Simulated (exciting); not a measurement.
# AgI: the I L₃ edge from the Bethe–Salpeter equation

Aim: the I L₃ absorption edge of AgI with the electron–hole interaction treated explicitly, and what each term of the kernel does.

Main program and level: exciting sodium; X-ray absorption, core-level Bethe-Salpeter equation, exchange and statically screened direct term, Tamm-Dancoff, all-electron LAPW+lo LDA.

### 1. The starting structure

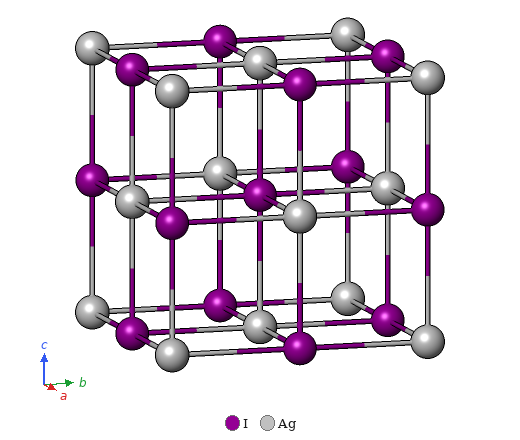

The starting structure, seen slightly off an axis (iodine purple, silver light grey). This picture shows the conventional cell, with its axes. Some periodic images of atoms are drawn too.

Structure file:

```cif
data_structure
_symmetry_space_group_name_H-M 'Fm-3m'
_symmetry_Int_Tables_number 225
_cell_length_a 6.0670
_cell_length_b 6.0670
_cell_length_c 6.0670
_cell_angle_alpha 90.000
_cell_angle_beta 90.000
_cell_angle_gamma 90.000
_cell_volume 223.32
loop_
_atom_site_label
_atom_site_type_symbol
_atom_site_symmetry_multiplicity
_atom_site_Wyckoff_symbol
_atom_site_fract_x
_atom_site_fract_y
_atom_site_fract_z
_atom_site_occupancy
I1 I 4 b 0.50000 0.00000 0.00000 1
Ag1 Ag 4 a 0.00000 0.00000 0.00000 1
```

Differences between curves are given as r.m.s. difference over r.m.s. height.

### 2. The self-consistent potential

The species files are the program's own, with muffin-tin radii set in the input.

input.xml

```
<input>
  <title>AgI</title>
  <structure speciespath="." autormt="false" epslat="1.0e-5">
    <crystal>
      <basevect>0.0000000000 5.7324841980 5.7324841980</basevect>
      <basevect>5.7324841980 0.0000000000 5.7324841980</basevect>
      <basevect>5.7324841980 5.7324841980 0.0000000000</basevect>
    </crystal>
    <species speciesfile="I.xml" rmt="2.300">
      <atom coord="0.5000000000 0.5000000000 0.5000000000"/>
    </species>
    <species speciesfile="Ag.xml" rmt="2.300">
      <atom coord="0.0000000000 0.0000000000 0.0000000000"/>
    </species>
  </structure>
  <groundstate do="fromscratch" xctype="LDA_PW" ngridk="4 4 4" rgkmax="7" gmaxvr="14" nempty="8" swidth="0.001" maxscl="100" epsengy="1e-5"/>
</input>
```

Run with:

```sh
OMP_NUM_THREADS=1 mpirun -n 2 exciting
```

Numbers of over 12 decimals in the logs are rounded to 6 here.

What it wrote:

```text
EXCITING SODIUM started
********************************************************************************
* Ground-state run starting from atomic densities                              *
********************************************************************************
+ Starting initialization                                                      +
[... lattice and species ...]
 Spin treatment                             :    spin-unpolarised
 Number of Bravais lattice symmetries       :      48
[...]
+ Self-consistent loop stopped                                                 +
 STATE.OUT is written
********************************************************************************
* Groundstate module stopped                                                   *
********************************************************************************
 Total time spent (seconds)                 :        64.57
- CAUTION! Warnings have been written in file WARNING.OUT !                    -
| EXCITING SODIUM stopped                                                      =
[key lines of the parts left out:]
Total energy                               :    -12425.72395289
Fermi energy                               :         0.16541727
```

The job ended after 68 s (2 MPI ranks of Intel Xeon at 2.50GHz (Skylake/Cascade Lake), shared host).

The warnings file holds hints only, no warning.

The mesh shows a gap of 0.34 eV. Core levels (Dirac, from the valence top):

| atom | level | energy (eV) |
| --- | --- | --- |
| I | 2s1/2 | -5080.8 |
| I | 2p1/2 | -4769.1 |
| I | 2p3/2 | -4470.8 |
| I | 3s1/2 | -1020.6 |
| I | 3p1/2 | -891.5 |
| I | 3p3/2 | -835.4 |
| I | 3d3/2 | -607.1 |
| I | 3d5/2 | -595.3 |
| I | 4s1/2 | -174.4 |
| I | 4p1/2 | -129.3 |
| I | 4p3/2 | -118.3 |

### 3. A richer basis for the empty states

Each species file gets more local orbitals, built from u and its energy derivative at 0.15 Ha and u at 0.9 Ha.

input.xml is that of step 2.

SPECIES.xml, added lines

```
<lo l="L">  <!-- L = 0, 1, 2 -->
  <wf matchingOrder="0" trialEnergy="0.1500" searchE="false"/>
  <wf matchingOrder="1" trialEnergy="0.1500" searchE="false"/>
  <wf matchingOrder="0" trialEnergy="0.9000" searchE="false"/>
</lo>
```

Run with:

```sh
OMP_NUM_THREADS=1 mpirun -n 2 exciting
```

What it wrote:

```text
EXCITING SODIUM started
********************************************************************************
* Ground-state run starting from atomic densities                              *
********************************************************************************
+ Starting initialization                                                      +
[... lattice and species ...]
 Spin treatment                             :    spin-unpolarised
 Number of Bravais lattice symmetries       :      48
[...]
+ Self-consistent loop stopped                                                 +
 STATE.OUT is written
********************************************************************************
* Groundstate module stopped                                                   *
********************************************************************************
 Total time spent (seconds)                 :        69.53
- CAUTION! Warnings have been written in file WARNING.OUT !                    -
| EXCITING SODIUM stopped                                                      =
[key lines of the parts left out:]
Total energy                               :    -12425.72430104
Fermi energy                               :         0.16570061
```

Elapsed: 72 s, on 2 MPI ranks.

Against the first ground state the total energy moves by -5 meV an atom and the gap by -0.01 eV.

### 4. Screening, kernels and BSE for I atom 1

The absorber has 6 Ag at 3.03 Å (octahedral, site symmetry m-3m).

input.xml, as its differences from that of step 3:

```diff
@@ -15,3 +15,19 @@
   </structure>
-  <groundstate do="fromscratch" xctype="LDA_PW" ngridk="4 4 4" rgkmax="7" gmaxvr="14" nempty="8" swidth="0.001" maxscl="100" epsengy="1e-5"/>
+  <groundstate do="skip" xctype="LDA_PW" ngridk="4 4 4" rgkmax="7" gmaxvr="14" nempty="8" swidth="0.001" maxscl="100" epsengy="1e-5"/>
+  <xs xstype="BSE" ngridk="4 4 4" ngridq="4 4 4" vkloff="0.097 0.273 0.493" rgkmax="7" nempty="25" gqmax="3" lmaxapwwf="5" lmaxemat="3" broad="0.05659" tevout="true">
+    <energywindow intv="163.868 165.485" points="439"/>
+    <screening screentype="full" nempty="45"/>
+    <BSE xas="true" xasspecies="1" xasatom="1" xasedge="L3" bsetype="singlet" nstlxas="1 21"/>
+    <qpointset>
+      <qpoint>0 0 0</qpoint>
+    </qpointset>
+    <plan>
+      <doonly task="xsgeneigvec"/>
+      <doonly task="writepmatxs"/>
+      <doonly task="scrgeneigvec"/>
+      <doonly task="scrwritepmat"/>
+      <doonly task="screen"/>
+      <doonly task="scrcoulint"/>
+    </plan>
+  </xs>
 </input>
```

input.xml for the exchange start (cutoff and plan only)

```
  gqmax="2"
  <plan>
    <doonly task="exccoulint"/>
  </plan>
```

input.xml for the last start (plan only)

```
  <plan>
    <doonly task="bse"/>
  </plan>
```

Run with:

```sh
OMP_NUM_THREADS=1 mpirun -n 2 exciting
OMP_NUM_THREADS=1 mpirun -n 2 exciting
OMP_NUM_THREADS=2 exciting
```

What it wrote:

```text
| EXCITING SODIUM started for task xsgeneigvec ( 301)                          =
One-shot GS runs for BSE calculations
One-shot GS runs for k+qmt/2 grids
Info(xsgeneigvec): Generating eigenvectors for Q-point      1
Info(xsgeneigvec): Generation of eigenvectors finished
| EXCITING SODIUM started for task writepmatxs ( 320)                          =
Info(writepmatxs): Momentum matrix elements finished
| EXCITING SODIUM started for task scrgeneigvec ( 401)                         =
One-shot GS runs for BSE calculations
One-shot GS runs for k+qmt/2 grids
[...]
Info(setup_bse_block): Setting up RR part of hamiltonian
Info(setup_bse_block): Singlet spin state
Info(bse): Diagonalizing RR Hamiltonian (TDA)
Info(bse): Invoking Lapack routine ZHEEVR
      5376 eigen solutions found in the interval:
         i1=       1 i2=    5376
Info(bse): Writing excition energies and oscillator strengths to text file.
Info(makespectrum_dist): Making spectrum using formula for coupling with time reversed AR basis.
Info(makespectrum_dist): Using formalism for vanishing momentum transfer.
Info(writederived): Writing quantities derived from the macroscopic dielectric function.
Info(bselauncher): Spectrum finished for iqmt=  1
Info(bselauncher): All done for BSE type singlet
```

Elapsed: 46 min, on 2 MPI ranks.

Wall time by task: xsgeneigvec 19 s, writepmatxs 54 s, scrgeneigvec 16 s, scrwritepmat 12 s, screen 5.9 min, scrcoulint 16 min, exccoulint 18 min, bse 4.9 min.

The I L₃ spectrum of I atom 1 (energy from the Kohn–Sham onset, core level to the lowest empty state found on the meshes used, 4471.07 eV; the ground-state mesh sets it, and the shifted mesh has its lowest transition 0.40 eV above it; Im ε scaled to the maximum of the singlet run; cut below the end of the band set):

| E (eV) | Im ε |
| --- | --- |
| -8.0 | 0.03 |
| -7.0 | 0.03 |
| -6.0 | 0.04 |
| -5.0 | 0.04 |
| -4.0 | 0.05 |
| -3.0 | 0.07 |
| -2.0 | 0.09 |
| -1.0 | 0.12 |
| 0.0 | 0.18 |
| 1.0 | 0.26 |
| 2.0 | 0.35 |
| 3.0 | 0.46 |
| 4.0 | 0.59 |
| 5.0 | 0.70 |
| 6.0 | 0.69 |
| 7.0 | 0.66 |
| 8.0 | 0.69 |
| 9.0 | 0.78 |
| 10.0 | 0.88 |
| 11.0 | 0.96 |
| 12.0 | 1.00 |
| 13.0 | 0.96 |
| 14.0 | 0.90 |
| 15.0 | 0.87 |
| 16.0 | 0.83 |
| 17.0 | 0.78 |
| 18.0 | 0.76 |
| 19.0 | 0.76 |
| 20.0 | 0.71 |

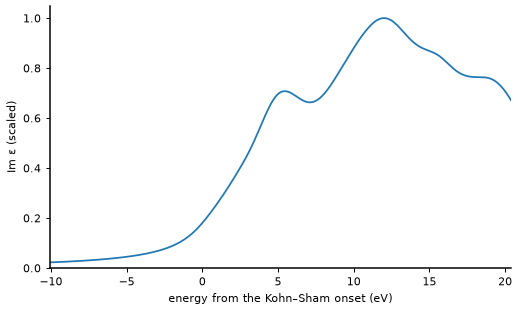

The I L₃ edge of I atom 1.

Maxima (height): 5.4 eV (0.71) and 12.0 eV (1.00).

The Hamiltonian has 5376 rows. The lowest groups of eigenvalues and the brightest ones, on the scale above (the program counts from the shifted mesh's onset, 0.40 eV higher). Core spinors bring spin-forbidden partners, so dark means forbidden by spin or by symmetry, and the shifted mesh splits states that symmetry would keep together:

| energy (eV) | states within 10 meV | relative strength |
| --- | --- | --- |
| 0.104 | 4 | 0.16 |
| 0.276 | 4 | 0.17 |
| 0.292 | 4 | 0.15 |
| 0.705 | 4 | 0.16 |
| 0.808 | 8 | 0.45 |
| 0.869 | 4 | 0.048 |
| 4.863 | 4 | 1.00 |
| 10.157 | 8 | 0.88 |
| 10.878 | 12 | 0.83 |
| 11.164 | 8 | 0.72 |
| 11.654 | 4 | 0.59 |
| 12.110 | 8 | 0.59 |

### 5. Independent particles

input.xml, as its differences from that of step 4:

```diff
@@ -19,3 +19,3 @@
     <screening screentype="full" nempty="45"/>
-    <BSE xas="true" xasspecies="1" xasatom="1" xasedge="L3" bsetype="singlet" nstlxas="1 21"/>
+    <BSE xas="true" xasspecies="1" xasatom="1" xasedge="L3" bsetype="IP" nstlxas="1 21"/>
     <qpointset>
@@ -24,8 +24,3 @@
     <plan>
-      <doonly task="xsgeneigvec"/>
-      <doonly task="writepmatxs"/>
-      <doonly task="scrgeneigvec"/>
-      <doonly task="scrwritepmat"/>
-      <doonly task="screen"/>
-      <doonly task="scrcoulint"/>
+      <doonly task="bse"/>
     </plan>
```

Run with:

```sh
OMP_NUM_THREADS=2 exciting
```

What it wrote:

```text
| EXCITING SODIUM started for task bse ( 445)                                  =
Info(bselauncher): Init time:    2.193663
Info(bselauncher): Setting up and diagonalizing BSE Hamiltonian.
Info(bselauncher): Using momentum transfer vectors from list :   1 to  1
Info(bselauncher): Distributing qmt-points over   1 processes.
Info(bselauncher): BSE type: IP
Info(bselauncher): Momentum transfer list index: iqmt=  1
Info(bselauncher): Momentum transfer: vqmtl=   0.000   0.000   0.000
Info(bse): Inspecting occupations...
Info(setranges_modxs): Number of non-reduced k-points:       64
[...]
highest unoccupied state:  39
  Opening gap with a scissor of:      0.000/H      0.000/eV
Info(select_transitions): Number of participating transitions:    5376
Info(bse): Selecting transitions...
Info(bse):bsegap (eV):  4471.465545
Info(bse): IP requested, nothing much to do
Info(bse): Writing excition energies and oscillator strengths to text file.
Info(makespectrum_dist): Making spectrum using formula for coupling with time reversed AR basis.
Info(makespectrum_dist): Using formalism for vanishing momentum transfer.
Info(writederived): Writing quantities derived from the macroscopic dielectric function.
Info(bselauncher): Spectrum finished for iqmt=  1
Info(bselauncher): All done for BSE type IP
```

Elapsed: 4.5 s, on 2 threads.

Maxima (height): 13.4 eV (0.96) and 19.9 eV (0.96). The spectrum differs from the singlet run by 22 % r.m.s. Moving the earlier curve by +2.4 eV leaves 11 %. The highest maximum lies at 13.4 eV (0.96), against 12.0 eV (1.00).

### 6. Exchange alone

input.xml, as its differences from that of step 5:

```diff
@@ -19,3 +19,3 @@
     <screening screentype="full" nempty="45"/>
-    <BSE xas="true" xasspecies="1" xasatom="1" xasedge="L3" bsetype="IP" nstlxas="1 21"/>
+    <BSE xas="true" xasspecies="1" xasatom="1" xasedge="L3" bsetype="RPA" nstlxas="1 21"/>
     <qpointset>
```

Run with:

```sh
OMP_NUM_THREADS=2 exciting
```

What it wrote:

```text
| EXCITING SODIUM started for task bse ( 445)                                  =
Info(bselauncher): Init time:    2.523851
Info(bselauncher): Setting up and diagonalizing BSE Hamiltonian.
Info(bselauncher): Using momentum transfer vectors from list :   1 to  1
Info(bselauncher): Distributing qmt-points over   1 processes.
Info(bselauncher): BSE type: RPA
Info(bselauncher): Momentum transfer list index: iqmt=  1
Info(bselauncher): Momentum transfer: vqmtl=   0.000   0.000   0.000
Info(bse): Inspecting occupations...
Info(setranges_modxs): Number of non-reduced k-points:       64
[...]
Info(setup_bse_block): Setting up RR part of hamiltonian
Info(setup_bse_block): Using RPA approximation
Info(bse): Diagonalizing RR Hamiltonian (TDA)
Info(bse): Invoking Lapack routine ZHEEVR
      5376 eigen solutions found in the interval:
         i1=       1 i2=    5376
Info(bse): Writing excition energies and oscillator strengths to text file.
Info(makespectrum_dist): Making spectrum using formula for coupling with time reversed AR basis.
Info(makespectrum_dist): Using formalism for vanishing momentum transfer.
Info(writederived): Writing quantities derived from the macroscopic dielectric function.
Info(bselauncher): Spectrum finished for iqmt=  1
Info(bselauncher): All done for BSE type RPA
```

Wall time 6.1 min (2 threads).

Maxima (height): 13.4 eV (0.96) and 19.9 eV (0.96). The spectrum is that of the independent-particle run within 1 %.

### 7. Another input

In this try the input is made faulty on purpose, to show what that does.

input.xml, as its differences from that of step 6:

```diff
@@ -16,6 +16,6 @@
   <groundstate do="skip" xctype="LDA_PW" ngridk="4 4 4" rgkmax="7" gmaxvr="14" nempty="8" swidth="0.001" maxscl="100" epsengy="1e-5"/>
-  <xs xstype="BSE" ngridk="4 4 4" ngridq="4 4 4" vkloff="0.097 0.273 0.493" rgkmax="7" nempty="25" gqmax="3" lmaxapwwf="5" lmaxemat="3" broad="0.05659" tevout="true">
+  <xs xstype="BSE" ngridk="4 4 4" ngridq="4 4 4" vkloff="0.097 0.273 0.493" rgkmax="7" nempty="25" gqmax="0.6" lmaxapwwf="5" lmaxemat="3" broad="0.05659" tevout="true">
     <energywindow intv="163.868 165.485" points="439"/>
     <screening screentype="full" nempty="45"/>
-    <BSE xas="true" xasspecies="1" xasatom="1" xasedge="L3" bsetype="RPA" nstlxas="1 21"/>
+    <BSE xas="true" xasspecies="1" xasatom="1" xasedge="L3" bsetype="singlet" nstlxas="1 21"/>
     <qpointset>
@@ -24,3 +24,6 @@
     <plan>
-      <doonly task="bse"/>
+      <doonly task="xsgeneigvec"/>
+      <doonly task="screen"/>
+      <doonly task="scrcoulint"/>
+      <doonly task="exccoulint"/>
     </plan>
```

Run with:

```sh
OMP_NUM_THREADS=1 mpirun -n 2 exciting
```

What it wrote:

```text
| EXCITING SODIUM started for task xsgeneigvec ( 301)                          =
One-shot GS runs for BSE calculations
One-shot GS runs for k+qmt/2 grids
Info(xsgeneigvec): Generating eigenvectors for Q-point      1
Info(xsgeneigvec): Generation of eigenvectors finished
| EXCITING SODIUM started for task screen ( 430)                               =
Info(screenlauncher): Calculating screening for unshifted q-grid.
Info(screenlauncher): Number of q points:       8
Info(screenlauncher): lowest (partially)  unoccupied state:     19
Info(screenlauncher): highest (partially) occupied state  :     18
Info(screenlauncher): number of occupied states considered:   18
Info(screenlauncher): number of unoccupied states considered:   46
Info(screenlauncher): Starting loop over q-points
Info(screenlauncher): Screening for unshifted q-grid finished
Info(screenlauncher): Screening finished
| EXCITING SODIUM started for task scrcoulint ( 440)                           =
Info(scrcoulintlauncher): Setting up screened Coulomb interaction matrix W.
Info(scrcoulintlauncher): Using momentum transfer vectors from list :   1 to  1
Info(scrcoulintlauncher): Calculating screened Coulomb interaction matrix W
Info(scrcoulintlauncher): Momentum transfer list index: iqmt=  1
Info(scrcoulintlauncher): Momentum transfer: vqmtl=   0.000   0.000   0.000
Info(scrcoulintlauncher): Calculating RR block of W
Info(scrcoulint): Inspecting occupations...
Info(setranges_modxs): Number of non-reduced k-points:       64
Info(setranges_modxs): Number of states considered:       44
Info(setranges_modxs): Number of (partially) occupied states:       36
Info(setranges_modxs): Highest (partially) occupied states:       18
Info(setranges_modxs): Number of (partially) unoccupied states:       26
Info(setranges_modxs): Lowest (partially) unoccupied states:       19
Info(scrcoulint): Selecting transitions...
Info(select_transitions): Inspecting transitions in the  band interval:
  lowest occupied state:   7
  highest occupied state:  10
  lowest unoccupied state:  19
  highest unoccupied state:  39
  Opening gap with a scissor of:      0.000/H      0.000/eV
Info(select_transitions): Number of participating transitions:    5376
Info(scrcoulint): Size of file SCCLI will be about     0.218697 GB
Info(scrcoulint): Using q-grid
Info(scrcoulint): Number of reduced q-points:      8
Info(scrcoulint): Number of non-reduced q-points:     64
 ** On entry to ZGETRF parameter number  4 had an illegal value
Error(zinvert_lapack): zgetrf returned non-zero info :       -4
MPI_ABORT was invoked on rank 1 in communicator MPI_COMM_WORLD
  Proc: [[45567,1],1]
  Errorcode: 101
NOTE: invoking MPI_ABORT causes Open MPI to kill all MPI processes.
You may or may not see output from other processes, depending on
exactly when Open MPI kills them.
"abort". This may have caused other processes in the application to be
terminated by signals sent by prterun (as reported here).

```

It took 92 s on 2 MPI ranks.

The run ended with an error.

The program's message: “Error(zinvert_lapack): zgetrf returned non-zero info :       -4”

What this input changed: cutoff of the screened term (bohr⁻¹) from 3 to 0.6 and cutoff of the exchange term (bohr⁻¹) from 2 to 0.6.

[end of part 1 of 2]

[Banner, clock and machine lines of the logs are left out without a mark of their own.]

[Logs are printed without paths, hosts, clocks, repeated set-up lines and the standing remarks that a program may print on its own settings, such as how far it seeks lower states.]

[Hosts, paths, dates, database ids (printed as entryN), source tags and the programs' standing remarks are cut or masked in the printed files.]
